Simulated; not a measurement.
# C₂H₆OSi: a spread of methods and bases, part 2 of 2

Gaussian basis; the settings change from run to run. The steps go on from the part before.

## 6. B3LYP/cc-pVTZ-DK

Options: high accuracy.

in.yaml reads:

```yaml
crystal:
  periodic: [false, false, false]
  atoms:
    - {symbol: C, position_ang: [-0.764397, 1.059401, -0.719975]}
    - {symbol: C, position_ang: [-0.100941, -0.284812, -0.645741]}
    - {symbol: O, position_ang: [-0.088999, -1.051417, -1.580226]}
    - {symbol: Si, position_ang: [0.782304, -0.867825, 0.977639]}
    - {symbol: H, position_ang: [-0.031055, 1.843935, -0.506591]}
    - {symbol: H, position_ang: [-1.208541, 1.216343, -1.703486]}
    - {symbol: H, position_ang: [-1.531398, 1.134675, 0.057760]}
    - {symbol: H, position_ang: [0.111501, -2.112088, 1.428492]}
    - {symbol: H, position_ang: [0.714632, 0.156273, 2.055321]}
    - {symbol: H, position_ang: [2.199993, -1.145684, 0.639907]}
basis:
  gaussian: {orbitals: cc-pVTZ-DK}
hamiltonian: {xc: {name: B3LYP}}
accuracy: high
```

Run with:

```bash
dft run in.yaml --threads 2 --pin off --events-out ev --progress --plain --max-ram 4352MiB
```

Log, shortened:

```text
Functional definition: B3LYP
  name "B3LYP"
  cite "Stephens, Devlin, Chabalowski & Frisch, J. Phys. Chem. 98, 11623 (1994) doi:10.1021/j100096a001"
  cite "Becke, Phys. Rev. A 38, 3098 (1988) doi:10.1103/PhysRevA.38.3098"
  cite "Lee, Yang & Parr, Phys. Rev. B 37, 785 (1988) doi:10.1103/PhysRevB.37.785"
  cite "Vosko, Wilk & Nusair, Can. J. Phys. 58, 1200 (1980) doi:10.1139/p80-159"
[...]
3733 factors; integrals over basis functions are off by at most 3.6e-9 eV
[...]
mean field -12117.30315315 eV, -445.3026774753 hartree, gradient 9.6e-8 eV, S^2 0.000000; 0 other end points of the search recorded, 0 dependent functions left out
reference -12117.30319799 eV, -445.3026791231 hartree; 20, 20 occupied and 188, 188 virtual orbitals, 3733 factors
Total energy: -12117.30319799 eV, -445.3026791231 hartree
Relativity: scalar
```

It took 8.5 s on 2 threads of Intel Xeon 6975P-C, shared host; peak memory 1.2 GiB.

## 7. rPW86-PBE/aug-cc-pVTZ

Set apart from the defaults: charge -1, multiplicity 2, atoms shaken by 0.08 Å, finite nuclei, D3(BJ) dispersion.

in.yaml reads:

```yaml
crystal:
  periodic: [false, false, false]
  atoms:
    - {symbol: C, position_ang: [-0.680199, 0.972996, -0.749083]}
    - {symbol: C, position_ang: [-0.085549, -0.268161, -0.645723]}
    - {symbol: O, position_ang: [-0.052579, -0.974949, -1.595768]}
    - {symbol: Si, position_ang: [0.843776, -0.928060, 0.962389]}
    - {symbol: H, position_ang: [-0.063367, 1.896457, -0.469130]}
    - {symbol: H, position_ang: [-1.269569, 1.190237, -1.719650]}
    - {symbol: H, position_ang: [-1.538279, 1.177752, 0.126758]}
    - {symbol: H, position_ang: [0.101230, -2.079767, 1.342583]}
    - {symbol: H, position_ang: [0.764505, 0.154626, 2.036292]}
    - {symbol: H, position_ang: [2.044629, -1.222144, 0.547240]}
basis:
  gaussian: {orbitals: aug-cc-pVTZ, nuclear_model: gaussian}
total_charge: -1
magnetization: {spin_polarized: true, initial_magnetization: 1}
hamiltonian: {xc: {name: rPW86-PBE}, dispersion: d3bj}
```

Same command.

Log, shortened:

```text
Functional definition: rPW86-PBE
  name "rPW86-PBE"
  cite "Murray, Lee & Langreth, J. Chem. Theory Comput. 5, 2754 (2009) doi:10.1021/ct900365q"
  cite "Perdew, Burke & Ernzerhof, Phys. Rev. Lett. 77, 3865 (1996) doi:10.1103/PhysRevLett.77.3865"
  parent pbe
[...]
1331 factors; their error is unknown
[...]
a density is far from that of the atoms, so the factors are made again for it
1901 factors; integrals over basis functions are off by at most 1.1e-3 eV
[...]
mean field -12113.50812528 eV, -445.1632127732 hartree, gradient 3.3e-6 eV, S^2 0.750697; 0 other end points of the search recorded, 0 dependent functions left out
reference -12113.50824096 eV, -445.1632170247 hartree; 21, 20 occupied and 305, 306 virtual orbitals, 1901 factors
Total energy: -12113.69822729 eV, -445.1701988934 hartree
```

It took 1.7 min on 2 threads of Intel Xeon 6975P-C, shared host; peak memory 1.9 GiB.

⟨S²⟩ 0.751.

## 8. revPBE0/cc-pVTZ-DK

Set apart from the defaults: charge +1, multiplicity 2, atoms shaken by 0.03 Å, a point charge of 0.50 e beside it, the search for lower states set to light.

in.yaml reads:

```yaml
crystal:
  periodic: [false, false, false]
  atoms:
    - {symbol: C, position_ang: [-0.746953, 1.058410, -0.697460]}
    - {symbol: C, position_ang: [-0.061308, -0.300688, -0.680003]}
    - {symbol: O, position_ang: [-0.072632, -1.099671, -1.575293]}
    - {symbol: Si, position_ang: [0.721753, -0.839142, 0.995920]}
    - {symbol: H, position_ang: [-0.036457, 1.862365, -0.500178]}
    - {symbol: H, position_ang: [-1.175127, 1.203544, -1.754178]}
    - {symbol: H, position_ang: [-1.548629, 1.128047, 0.017577]}
    - {symbol: H, position_ang: [0.095064, -2.139433, 1.392456]}
    - {symbol: H, position_ang: [0.693510, 0.141424, 2.046544]}
    - {symbol: H, position_ang: [2.213642, -1.185815, 0.649964]}
basis:
  gaussian: {orbitals: cc-pVTZ-DK, point_charges: [{charge: 0.50, position_ang: [5.857, -0.929, -0.063]}]}
total_charge: 1
magnetization: {spin_polarized: true, initial_magnetization: 1}
hamiltonian: {xc: {name: revPBE0}}
scf: {lower_state_search: light}
output: {forces: true}
```

The command is unchanged.

Log, shortened:

```text
Functional definition: revPBE0
  name "revPBE0"
  cite "Zhang & Yang, Phys. Rev. Lett. 80, 890 (1998) doi:10.1103/PhysRevLett.80.890"
  cite "Adamo & Barone, J. Chem. Phys. 110, 6158 (1999) doi:10.1063/1.478522"
  cite "Perdew, Burke & Ernzerhof, Phys. Rev. Lett. 77, 3865 (1996) doi:10.1103/PhysRevLett.77.3865"
[...]
1160 factors; their error is unknown
[...]
mean field -12102.64070196 eV, -444.7638423324 hartree, gradient 7.2e-5 eV, S^2 0.757358; 0 other end points of the search recorded, 0 dependent functions left out
[...]
reference -12102.64074045 eV, -444.7638437472 hartree; 20, 19 occupied and 188, 189 virtual orbitals, 1160 factors
Total energy: -12102.64074045 eV, -444.7638437472 hartree
Relativity: scalar
Atom 0 at    -0.746953     1.058410    -0.697460 Å, force    -0.365484     0.527085    -2.698226 eV/Å
Atom 1 at    -0.061308    -0.300688    -0.680003 Å, force    -1.241054    -0.207661    -1.807804 eV/Å
Atom 2 at    -0.072632    -1.099671    -1.575293 Å, force     0.238300     1.001425     1.173019 eV/Å
Atom 3 at     0.721753    -0.839142     0.995920 Å, force     2.556360    -2.463881     1.220351 eV/Å
Atom 4 at    -0.036457     1.862365    -0.500178 Å, force     0.249942    -0.137590     0.177353 eV/Å
Atom 5 at    -1.175127     1.203544    -1.754178 Å, force     0.581334    -0.223947     1.517336 eV/Å
Atom 6 at    -1.548629     1.128047     0.017577 Å, force    -0.303603    -0.310530     0.592444 eV/Å
Atom 7 at     0.095064    -2.139433     1.392456 Å, force    -0.251970     0.365603    -0.331523 eV/Å
Atom 8 at     0.693510     0.141424     2.046544 Å, force    -0.383048     0.965826     0.222199 eV/Å
Atom 9 at     2.213642    -1.185815     0.649964 Å, force    -1.261825     0.504941    -0.054083 eV/Å
Dipole moment:    -0.295237     0.457948     0.111479 e Å
```

Run time: 3.9 s. Hardware: 2 threads of Intel Xeon 6975P-C, shared host; peak memory 0.56 GiB.

Largest force 3.754 eV/Å, ⟨S²⟩ 0.757.

## 9. RPBE/ANO-RCC-VTZP

This run has the search for lower states set to light.

in.yaml reads:

```yaml
crystal:
  periodic: [false, false, false]
  atoms:
    - {symbol: C, position_ang: [-0.764397, 1.059401, -0.719975]}
    - {symbol: C, position_ang: [-0.100941, -0.284812, -0.645741]}
    - {symbol: O, position_ang: [-0.088999, -1.051417, -1.580226]}
    - {symbol: Si, position_ang: [0.782304, -0.867825, 0.977639]}
    - {symbol: H, position_ang: [-0.031055, 1.843935, -0.506591]}
    - {symbol: H, position_ang: [-1.208541, 1.216343, -1.703486]}
    - {symbol: H, position_ang: [-1.531398, 1.134675, 0.057760]}
    - {symbol: H, position_ang: [0.111501, -2.112088, 1.428492]}
    - {symbol: H, position_ang: [0.714632, 0.156273, 2.055321]}
    - {symbol: H, position_ang: [2.199993, -1.145684, 0.639907]}
basis:
  gaussian: {orbitals: ANO-RCC-VTZP}
hamiltonian: {xc: {name: RPBE}}
scf: {lower_state_search: light}
output: {forces: true}
```

The command is unchanged.

Log, shortened:

```text
Functional definition: RPBE
  name "RPBE"
  cite "Hammer, Hansen & Nørskov, Phys. Rev. B 59, 7413 (1999) doi:10.1103/PhysRevB.59.7413"
  cite "Perdew, Burke & Ernzerhof, Phys. Rev. Lett. 77, 3865 (1996) doi:10.1103/PhysRevLett.77.3865"
[...]
1329 factors; their error is unknown
[...]
mean field -12116.37586826 eV, -445.2686003838 hartree, gradient 3.4e-5 eV, S^2 0.000000; 0 other end points of the search recorded, 0 dependent functions left out
[...]
reference -12116.37593588 eV, -445.2686028690 hartree; 20, 20 occupied and 188, 188 virtual orbitals, 1329 factors
Total energy: -12116.37593588 eV, -445.2686028690 hartree
Relativity: scalar
Atom 0 at    -0.764397     1.059401    -0.719975 Å, force    -0.119951     0.239368    -0.017694 eV/Å
Atom 1 at    -0.100941    -0.284812    -0.645741 Å, force     0.029151     0.511582     0.722460 eV/Å
Atom 2 at    -0.088999    -1.051417    -1.580226 Å, force     0.020035    -0.958845    -1.155101 eV/Å
Atom 3 at     0.782304    -0.867825     0.977639 Å, force     0.085021     0.000402     0.224768 eV/Å
Atom 4 at    -0.031055     1.843935    -0.506591 Å, force     0.142037     0.201369     0.054515 eV/Å
Atom 5 at    -1.208541     1.216343    -1.703486 Å, force    -0.109839     0.062493    -0.213643 eV/Å
Atom 6 at    -1.531398     1.134675     0.057760 Å, force    -0.175564     0.051402     0.174050 eV/Å
Atom 7 at     0.111501    -2.112088     1.428492 Å, force    -0.081367    -0.177040     0.066309 eV/Å
Atom 8 at     0.714632     0.156273     2.055321 Å, force     0.014337     0.117778     0.182701 eV/Å
Atom 9 at     2.199993    -1.145684     0.639907 Å, force     0.196140    -0.048509    -0.038365 eV/Å
Dipole moment:    -0.074452     0.391547     0.294585 e Å
```

Run time: 4.1 s. Hardware: 2 threads of Intel Xeon 6975P-C, shared host; peak memory 0.33 GiB.

Largest force 1.501 eV/Å, dipole 2.38 D.

## 10. SVWN5/cc-pVDZ

This run has charge +1, multiplicity 2, restricted open-shell orbitals, atoms shaken by 0.08 Å.

in.yaml reads:

```yaml
crystal:
  periodic: [false, false, false]
  atoms:
    - {symbol: C, position_ang: [-0.710397, 1.185302, -0.756881]}
    - {symbol: C, position_ang: [-0.185810, -0.307453, -0.539936]}
    - {symbol: O, position_ang: [-0.136567, -0.914339, -1.578676]}
    - {symbol: Si, position_ang: [0.695721, -0.925876, 1.006220]}
    - {symbol: H, position_ang: [0.054530, 1.787273, -0.617131]}
    - {symbol: H, position_ang: [-1.267793, 1.162347, -1.671791]}
    - {symbol: H, position_ang: [-1.574552, 1.058478, 0.014570]}
    - {symbol: H, position_ang: [0.128177, -2.058540, 1.457931]}
    - {symbol: H, position_ang: [0.698103, 0.271222, 2.071510]}
    - {symbol: H, position_ang: [2.183035, -1.046631, 0.481253]}
basis:
  gaussian: {orbitals: cc-pVDZ}
total_charge: 1
magnetization: {spin_polarized: false, initial_magnetization: 1}
hamiltonian: {xc: {name: SVWN5}}
```

The command is unchanged.

Log:

```text
Functional definition: SVWN5
  name "SVWN5"
  cite "Dirac, Proc. Camb. Phil. Soc. 26, 376 (1930) doi:10.1017/S0305004100016108"
  cite "Slater, Phys. Rev. 81, 385 (1951) doi:10.1103/PhysRev.81.385"
  cite "Vosko, Wilk & Nusair, Can. J. Phys. 58, 1200 (1980) doi:10.1139/p80-159"
  exchange = slater_x
  correlation = vwn5_c
1081 factors; their error is unknown
mean field evaluation 1: about -11996.5046 eV, gradient 8.8e1 eV
mean field evaluation 2: about -11681.1602 eV, gradient 2.5e2 eV
mean field evaluation 4: about -12004.5169 eV, gradient 7.9e1 eV
mean field evaluation 8: about -12018.7491 eV, gradient 1.1e0 eV
mean field evaluation 16: about -12018.7180 eV, gradient 7.6e-4 eV
mean field evaluation 32: about -11989.8487 eV, gradient 4.5e1 eV
mean field -12018.71802273 eV, -441.6797407558 hartree, gradient 3.7e-5 eV, S^2 0.750000; 2 other end points of the search recorded, 0 dependent functions left out
reference -12018.71805477 eV, -441.6797419333 hartree; 20, 19 occupied and 70, 71 virtual orbitals, 1081 factors
Total energy: -12018.71805477 eV, -441.6797419333 hartree
```

Run time: 0.8 s. Hardware: 2 threads of Intel Xeon 6975P-C, shared host.

## 11. The runs in one table

```tsv
level	charge	multiplicity	geometry	functions	energy (eV)	time
wB97X-V/cc-pVTZ-DK	0	1	relaxed	208	-12113.933	6 s
HSE06/6-31G	-1	2	shaken	52	-12083.236	1.4 s
wB97X-V/aug-cc-pVDZ	0	1	relaxed	150	-12110.619	6 s
CAM-B3LYP/aug-cc-pVDZ	0	1	shaken	150	-12094.306	3.5 s
B3LYP/cc-pVTZ-DK	0	1	relaxed	208	-12117.303	8.5 s
rPW86-PBE/aug-cc-pVTZ	-1	2	shaken	326	-12113.698	1.7 min
revPBE0/cc-pVTZ-DK	1	2	shaken, point charge	208	-12102.641	3.9 s
RPBE/ANO-RCC-VTZP	0	1	relaxed	208	-12116.376	4.1 s
SVWN5/cc-pVDZ	1	2	shaken	90	-12018.718	0.8 s
```

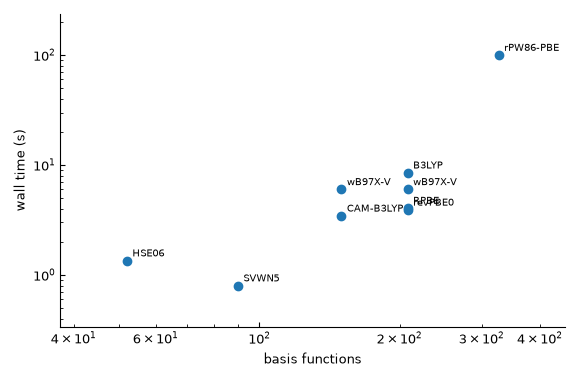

Wall time against the number of basis functions (shared host).

## 12. Outcome

What follows sums up all 2 parts.

| quantity | value |
| --- | --- |
| runs | 9 |
| quickest | SVWN5/cc-pVDZ, 0.8 s |
| slowest | rPW86-PBE/aug-cc-pVTZ, 1.7 min |
| spread of total energies, same state and geometry | 6.7 eV |
| dipole, same state and geometry | 2.38 to 2.63 D |

rPW86-PBE/aug-cc-pVTZ took 125 times as long as SVWN5/cc-pVDZ. The jobs differ in tasks and options as well as level. The totals spread over 7 eV; they can't be compared across methods or bases. At the PBE0-D4/def2-TZVP geometry and in the same state, runs without warnings or point charges leave forces up to 1.50 eV/Å (RPBE/ANO-RCC-VTZP), against 1.9 eV/Å where the atoms were moved. At that geometry and state the dipole changes by 11 % between the lowest and highest value.
